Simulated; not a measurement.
**Run report: Re, geometry relaxation (part 1 of 2)**

Re (P6₃/mmc, 2 atoms in the cell), computed with DFT PBE, scalar-relativistic, plane waves, PAW, no spin polarisation.

The structure derives from an entry of the Crystallography Open Database. It belongs to a series of runs on one base structure; here: cell and atoms relaxed tightly for response.

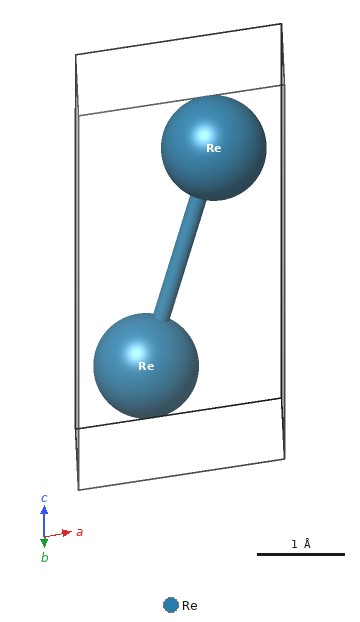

*The structure as given in the input (ball-and-stick view of the cell of the calculation, seen at an oblique angle).*

Near neighbours in the crystal (not all of them lie inside the picture): Re has 12 Re at 2.76 to 2.77 Å.

**Input file**
```yaml
crystal:
  lattice:
    - [2.7748870722, 0.0, 0.0]
    - [-1.3874435361, 2.4031226972, 0.0]
    - [0.0, 0.0, 4.4841279641]
  atoms:
    - { symbol: Re, position: [0.3333333333, 0.6666666667, 0.25] }
    - { symbol: Re, position: [0.6666666667, 0.3333333333, 0.75] }
basis:
  ecutwfc: 420
kpoints:
  mp_grid: { grid: [18, 18, 10] }
hamiltonian:
  xc: pbe
scf:
  occupations: { method: fermi_dirac, width: 0.15 }
output:
  forces: true
  stress: true
  eigenvalues: true
  write_density: true
  write_potential: true
  elf: true
  volumetric_format: npy
relax:
  adjacent_minimum: "off"
  f_tol: 0.001
  max_steps: 60
  cell: { stress_tol: 0.01 }
```

Machine: 1 thread of Intel Xeon (Granite Rapids), 32 GiB of memory available, shared host.

Launch command:
```bash
dft run input.yaml --threads 1 --pin off --max-ram 3072MiB --backend cpu --events-out ev --progress --plain --runs-dir out
```

**Output**
```
band count auto-derived: 20 (N_el = 30.0; filled up to band 15; 19 by the electrons, moments and atoms)
Engine: dft, x86_64-unknown-linux-gnu
Pseudopotentials: kind: paw
Pseudopotential: Re, paw, valence charge 15, recommended cutoff 420 eV (normal), Re.paw
Functional definition: PBE
  parameter kappa = 0.804
  parameter beta = 0.06672455060314922
  exchange = pbe_x(kappa = kappa, mu = beta*pi^2/3)
  correlation = pbe_c(beta = beta)
Crystal: 2 atoms, lattice volume = 29.902 Å³
Basis set: ecut = 420 eV, 579 PW (Γ), exchange–correlation on 40×40×60 points (8 copies of the dense FFT grid, shifted against one another)
Bands: 20, of which v1, the nominal top of the filled ones, is band 15 counted from 1 (14 counted from 0)
Symmetry: 24 space group operations
Space group: P63/mmc (ITA 194), of the structure as read, at distance tolerance 3.1e-5 Å
k-points: 222 of 3240
Non-local potential: Re, projectors of the file, l = 0: 3, l = 1: 2, l = 2: 2, l = 3: 1
PAW form: soft (Blöchl's): semilocal exchange-correlation on the pseudo side does not see the compensation charge
PAW one-centre angular grid: Re, 590 points (default); XC on 64 Gauss nodes
Initial density: superposition of atomic densities (neutral atoms: chi_scale 0, normalization atom), corrected by the library's trained network
Initial wavefunctions: pseudopotential atomic-orbital guess
Functional: x = pbe(κ = 0.804, μ = 0.2195149727645171), c = pbe(β = 0.06672455060314922)
SCF iter   1: F=—  HF=-21736.211715 eV  |F-HF|=—  |Δ(HF+E_count)|=         —  Δρ=7.62e-3  dr2=5.84e-3  ethr=1.77e-3  ⟨swp⟩=5.0  Hψ=19258  notcnv=0
preconditioner: auto → none  [metal: Δε(μ)=0.002 eV  Ē_g=6.719 eV  σ=0.150 eV  W_gap=0.00  n_scr=8 (ndim 8)  ℏωp=25.4 eV  f_vac=0.000  D(μ)=1.70/eV (n_scr^D=22)  sad-step TF]
SCF iter   2: F=—  HF=-21736.214421 eV  |F-HF|=—  |Δ(HF+E_count)|=   2.71e-3  Δρ=4.56e-3  dr2=2.21e-3  ethr=1.95e-5  ⟨swp⟩=1.5  Hψ=6725  notcnv=0
SCF iter   3: F=—  HF=-21736.215578 eV  |F-HF|=—  |Δ(HF+E_count)|=   1.16e-3  Δρ=2.53e-4  dr2=6.57e-6  ethr=7.35e-6  ⟨swp⟩=2.4  Hψ=6162  notcnv=0
SCF iter   4: F=—  HF=-21736.215545 eV  |F-HF|=—  |Δ(HF+E_count)|=   3.33e-5  Δρ=4.98e-5  dr2=3.48e-7  ethr=2.19e-8  ⟨swp⟩=2.2  Hψ=7259  notcnv=0
iter 5 did not close the SCF: its close was put off for the readings that it lacked (scf_convergence_deferred on its scf_iter line)
SCF iter   5: F=-21736.215545 eV  HF=-21736.215545 eV  |F-HF|=6.79e-9  |Δ(HF+E_count)|=   7.02e-9  Δρ=9.31e-6  dr2=1.42e-8  ethr=1.16e-9  ⟨swp⟩=2.9  Hψ=8234  notcnv=0
SCF iter   6: F=-21736.215545 eV  HF=-21736.215545 eV  |F-HF|=1.09e-11  |Δ(HF+E_count)|=   4.05e-9  Δρ=3.05e-6  dr2=8.31e-10  ethr=4.74e-11  ⟨swp⟩=5.0  Hψ=23174  notcnv=0
SCF 1 converged in 6 iterations: F = -21736.215545 eV  dr2 = 8.31e-10
  greatest PAW one-centre occupation: 1.000 electrons in one spin orbital (limit 2), on the Re atom at site 1 (counted from 0), in its partial waves of l = 0
relax step   1: F+E_penalty+E_count = -21736.21554468 eV  Δ(F+E_penalty+E_count) = +0.000e0 eV  max|allowed force component| = 7.401e-17 eV/Å  Δτ_max = 0.0000 Å  P = +0.350 GPa  Ω = 29.902 Å³  (6 SCF iters, dr2 threshold 1.00e-7 eV, accepted)
Crystal: 2 atoms, lattice volume = 30.010 Å³
Initial density: handed on by an earlier stage of this run
Initial wavefunctions: those handed on with the density
iter 1 solved again at ethr=4.39e-7 eV; its pass at ethr=3.10e-3 eV (dr2=1.32e-4 eV) is discarded
SCF iter   1: F=—  HF=-21736.215261 eV  |F-HF|=—  |Δ(HF+E_count)|=         —  Δρ=1.03e-3  dr2=2.32e-4  ethr=4.39e-7  ⟨swp⟩=3.1  Hψ=24535  notcnv=0
eigensolver tolerance schedule calibrated: the retry pair's looser diagonalisation under-reported the residual by θ = 0.43 (0.11/decade); ethr = c·dr2/N_el runs at the constant in force after the calibration composes with the one it found (an armed cap, an earlier calibration), c = 7.9e-2
preconditioner: auto → none  [metal: Δε(μ)=0.027 eV  Ē_g=6.696 eV  σ=0.150 eV  W_gap=0.04  n_scr=8 (ndim 8)  ℏωp=25.4 eV  f_vac=0.000  D(μ)=1.73/eV (n_scr^D=22)]
SCF iter   2: F=—  HF=-21736.215181 eV  |F-HF|=—  |Δ(HF+E_count)|=   7.99e-5  Δρ=3.31e-4  dr2=1.41e-5  ethr=4.39e-7  ⟨swp⟩=2.6  Hψ=7254  notcnv=0
SCF iter   3: F=—  HF=-21736.215142 eV  |F-HF|=—  |Δ(HF+E_count)|=   3.89e-5  Δρ=8.78e-5  dr2=6.76e-7  ethr=3.73e-8  ⟨swp⟩=2.2  Hψ=5819  notcnv=0
iter 4 did not close the SCF: its close was put off for the readings that it lacked (scf_convergence_deferred on its scf_iter line)
SCF iter   4: F=-21736.215142 eV  HF=-21736.215142 eV  |F-HF|=2.91e-11  |Δ(HF+E_count)|=   3.83e-8  Δρ=2.90e-6  dr2=1.03e-9  ethr=1.78e-9  ⟨swp⟩=1.2  Hψ=4699  notcnv=0
iter 5 did not close the SCF: its close was put off for the readings that it lacked (scf_convergence_deferred on its scf_iter line)
SCF iter   5: F=-21736.215142 eV  HF=-21736.215142 eV  |F-HF|=4.37e-11  |Δ(HF+E_count)|=  2.55e-10  Δρ=6.20e-7  dr2=6.30e-11  ethr=2.71e-12  ⟨swp⟩=2.0  Hψ=8012  notcnv=0
SCF iter   6: F=-21736.215142 eV  HF=-21736.215142 eV  |F-HF|=1.46e-11  |Δ(HF+E_count)|=  2.55e-11  Δρ=1.52e-7  dr2=1.25e-12  ethr=1.00e-12  ⟨swp⟩=3.9  Hψ=20017  notcnv=0
SCF 2 converged in 6 iterations: F = -21736.215142 eV  dr2 = 1.25e-12
relax step   2: F+E_penalty+E_count = -21736.21514243 eV  Δ(F+E_penalty+E_count) = +4.023e-4 eV  max|allowed force component| = 1.110e-16 eV/Å  Δτ_max = 0.0000 Å  P = -0.936 GPa  Ω = 30.010 Å³  energy of the carried Pulay correction = -1.119e-4 eV  (6 SCF iters, dr2 threshold 2.00e-7 eV, rejected (line search))
Crystal: 2 atoms, lattice volume = 29.931 Å³
iter 1 solved again at ethr=1.38e-7 eV; its pass at ethr=3.10e-3 eV (dr2=4.13e-5 eV) is discarded
SCF iter   1: F=—  HF=-21736.215767 eV  |F-HF|=—  |Δ(HF+E_count)|=         —  Δρ=5.70e-4  dr2=7.05e-5  ethr=1.38e-7  ⟨swp⟩=2.7  Hψ=22982  notcnv=0
preconditioner: auto → none  [metal: Δε(μ)=0.033 eV  Ē_g=6.719 eV  σ=0.150 eV  W_gap=0.05  n_scr=8 (ndim 8)  ℏωp=25.4 eV  f_vac=0.000  D(μ)=1.71/eV (n_scr^D=22)]
SCF iter   2: F=—  HF=-21736.215706 eV  |F-HF|=—  |Δ(HF+E_count)|=   6.03e-5  Δρ=1.85e-4  dr2=4.31e-6  ethr=1.38e-7  ⟨swp⟩=2.6  Hψ=7231  notcnv=0
SCF iter   3: F=—  HF=-21736.215706 eV  |F-HF|=—  |Δ(HF+E_count)|=   2.41e-7  Δρ=4.97e-5  dr2=2.17e-7  ethr=1.44e-8  ⟨swp⟩=1.3  Hψ=4687  notcnv=0
SCF iter   4: F=—  HF=-21736.215707 eV  |F-HF|=—  |Δ(HF+E_count)|=   6.03e-7  Δρ=1.90e-6  dr2=5.03e-10  ethr=7.24e-10  ⟨swp⟩=1.2  Hψ=4621  notcnv=0
SCF iter   5: F=—  HF=-21736.215707 eV  |F-HF|=—  |Δ(HF+E_count)|=  1.46e-11  Δρ=4.65e-7  dr2=3.25e-11  ethr=1.68e-12  ⟨swp⟩=2.0  Hψ=7993  notcnv=0
SCF iter   6: F=-21736.215707 eV  HF=-21736.215707 eV  |F-HF|=7.28e-12  |Δ(HF+E_count)|=  1.82e-11  Δρ=1.15e-7  dr2=6.60e-13  ethr=1.00e-12  ⟨swp⟩=3.4  Hψ=18676  notcnv=0
SCF 3 converged in 6 iterations: F = -21736.215707 eV  dr2 = 6.60e-13
relax step   3: F+E_penalty+E_count = -21736.21570677 eV  Δ(F+E_penalty+E_count) = -1.621e-4 eV  max|allowed force component| = 2.313e-17 eV/Å  Δτ_max = 0.0000 Å  P = +0.003 GPa  Ω = 29.931 Å³  energy of the carried Pulay correction = -2.998e-5 eV  (6 SCF iters, accepted)
iter 1 solved again at ethr=3.59e-11 eV; its pass at ethr=3.10e-3 eV (dr2=1.08e-8 eV) is discarded
SCF iter   1: F=—  HF=-21736.215742 eV  |F-HF|=—  |Δ(HF+E_count)|=         —  Δρ=8.91e-6  dr2=1.87e-8  ethr=3.59e-11  ⟨swp⟩=2.7  Hψ=22033  notcnv=0
preconditioner: auto → none  [metal: Δε(μ)=0.034 eV  Ē_g=6.718 eV  σ=0.150 eV  W_gap=0.06  n_scr=8 (ndim 8)  ℏωp=25.4 eV  f_vac=0.000  D(μ)=1.71/eV (n_scr^D=22)]
SCF iter   2: F=—  HF=-21736.215707 eV  |F-HF|=—  |Δ(HF+E_count)|=   3.52e-5  Δρ=2.94e-6  dr2=9.82e-10  ethr=3.59e-11  ⟨swp⟩=2.0  Hψ=6979  notcnv=0
iter 3 did not close the SCF: its close was put off for the readings that it lacked (scf_convergence_deferred on its scf_iter line)
SCF iter   3: F=-21736.215707 eV  HF=-21736.215707 eV  |F-HF|=0.00e0  |Δ(HF+E_count)|=  1.31e-10  Δρ=9.04e-7  dr2=6.86e-11  ethr=3.27e-12  ⟨swp⟩=1.1  Hψ=4508  notcnv=0
iter 4 did not close the SCF: its close was put off for the readings that it lacked (scf_convergence_deferred on its scf_iter line)
SCF iter   4: F=-21736.215707 eV  HF=-21736.215707 eV  |F-HF|=7.28e-12  |Δ(HF+E_count)|=  3.64e-12  Δρ=5.89e-8  dr2=4.20e-13  ethr=1.00e-12  ⟨swp⟩=1.0  Hψ=4440  notcnv=0
iter 5 did not close the SCF: its close was put off for the readings that it lacked (scf_convergence_deferred on its scf_iter line)
SCF iter   5: F=-21736.215707 eV  HF=-21736.215707 eV  |F-HF|=7.28e-12  |Δ(HF+E_count)|=  3.64e-12  Δρ=1.75e-8  dr2=3.76e-14  ethr=1.00e-12  ⟨swp⟩=1.0  Hψ=4440  notcnv=0
iter 6 did not close the SCF: its close was put off for the readings that it lacked (scf_convergence_deferred on its scf_iter line)
SCF iter   6: F=-21736.215707 eV  HF=-21736.215707 eV  |F-HF|=3.64e-12  |Δ(HF+E_count)|=  3.64e-12  Δρ=2.20e-9  dr2=7.03e-16  ethr=1.00e-12  ⟨swp⟩=1.0  Hψ=4440  notcnv=0
SCF iter   7: F=-21736.215707 eV  HF=-21736.215707 eV  |F-HF|=1.46e-11  |Δ(HF+E_count)|=  3.64e-12  Δρ=2.82e-10  dr2=8.77e-18  ethr=1.00e-12  ⟨swp⟩=2.1  Hψ=11411  notcnv=0
SCF 4 converged in 7 iterations: F = -21736.215707 eV  dr2 = 8.77e-18
relax step   4: F+E_penalty+E_count = -21736.21570654 eV  Δ(F+E_penalty+E_count) = +2.306e-7 eV  max|allowed force component| = 1.850e-17 eV/Å  Δτ_max = 0.0000 Å  P = -0.001 GPa  Ω = 29.931 Å³  energy of the carried Pulay correction = -3.028e-5 eV  (7 SCF iters, accepted)
Initial wavefunctions: pseudopotential atomic-orbital guess (no wavefunctions were taken with the density)
iter 1 solved again at ethr=1.64e-8 eV; its pass at ethr=3.10e-3 eV (dr2=4.92e-6 eV) is discarded
SCF iter   1: F=—  HF=-21736.215772 eV  |F-HF|=—  |Δ(HF+E_count)|=         —  Δρ=7.51e-6  dr2=2.10e-9  ethr=1.64e-8  ⟨swp⟩=3.5  Hψ=30903  notcnv=0
SCF iter   2: F=—  HF=-21736.215737 eV  |F-HF|=—  |Δ(HF+E_count)|=   3.50e-5  Δρ=3.77e-6  dr2=4.98e-10  ethr=7.01e-12  ⟨swp⟩=2.7  Hψ=8496  notcnv=0
SCF iter   3: F=—  HF=-21736.215737 eV  |F-HF|=—  |Δ(HF+E_count)|=  3.97e-10  Δρ=4.85e-7  dr2=2.21e-11  ethr=1.66e-12  ⟨swp⟩=2.3  Hψ=6718  notcnv=0
SCF iter   4: F=—  HF=-21736.215737 eV  |F-HF|=—  |Δ(HF+E_count)|=  7.28e-12  Δρ=1.23e-7  dr2=1.63e-12  ethr=7.37e-14 (applied; sched 1.00e-12)  ⟨swp⟩=2.6  Hψ=7820  notcnv=0
iter 5 did not close the SCF: its close was put off for the readings that it lacked (scf_convergence_deferred on its scf_iter line)
SCF iter   5: F=-21736.215737 eV  HF=-21736.215737 eV  |F-HF|=1.82e-11  |Δ(HF+E_count)|=    0.00e0  Δρ=1.60e-8  dr2=1.02e-14  ethr=5.42e-15 (applied; sched 1.00e-12)  ⟨swp⟩=2.1  Hψ=5917  notcnv=0
iter 6 did not close the SCF: its close was put off for the readings that it lacked (scf_convergence_deferred on its scf_iter line)
SCF iter   6: F=-21736.215737 eV  HF=-21736.215737 eV  |F-HF|=7.28e-12  |Δ(HF+E_count)|=  7.28e-12  Δρ=2.41e-9  dr2=5.72e-16  ethr=2.67e-15 (applied; sched 1.00e-12)  ⟨swp⟩=1.0  Hψ=4440  notcnv=0
iter 7 did not close the SCF: its close was put off for the readings that it lacked (scf_convergence_deferred on its scf_iter line)
SCF iter   7: F=-21736.215737 eV  HF=-21736.215737 eV  |F-HF|=0.00e0  |Δ(HF+E_count)|=  3.64e-12  Δρ=5.66e-10  dr2=3.21e-17  ethr=2.67e-15 (applied; sched 1.00e-12)  ⟨swp⟩=1.0  Hψ=4440  notcnv=0
iter 8 did not close the SCF: its close was put off for the readings that it lacked (scf_convergence_deferred on its scf_iter line)
SCF iter   8: F=-21736.215737 eV  HF=-21736.215737 eV  |F-HF|=7.28e-12  |Δ(HF+E_count)|=  3.64e-12  Δρ=2.01e-10  dr2=4.42e-18  ethr=2.67e-15 (applied; sched 1.00e-12)  ⟨swp⟩=1.0  Hψ=4440  notcnv=0
SCF iter   9: F=-21736.215737 eV  HF=-21736.215737 eV  |F-HF|=3.64e-12  |Δ(HF+E_count)|=  3.64e-12  Δρ=5.13e-11  dr2=2.33e-19  ethr=1.00e-12  ⟨swp⟩=1.0  Hψ=9768  notcnv=0
SCF 5 converged in 9 iterations: F = -21736.215737 eV  dr2 = 2.33e-19
relax step   5: F+E_penalty+E_count = -21736.21573735 eV  Δ(F+E_penalty+E_count) = -3.081e-5 eV  max|allowed force component| = 1.850e-17 eV/Å  Δτ_max = 0.0000 Å  P = -0.001 GPa  Ω = 29.931 Å³  stress off target by 1.83e-3 GPa  SCF on the basis re-selected at this cell (its energy is not comparable with the rows above)  (9 SCF iters)
```

Time and hardware: the PBE cell relaxation behind this (2 atoms in its input) took 16 s of wall time on one thread of Intel Xeon 6975P-C (Granite Rapids). The machine was shared with other jobs. The program was a development build.
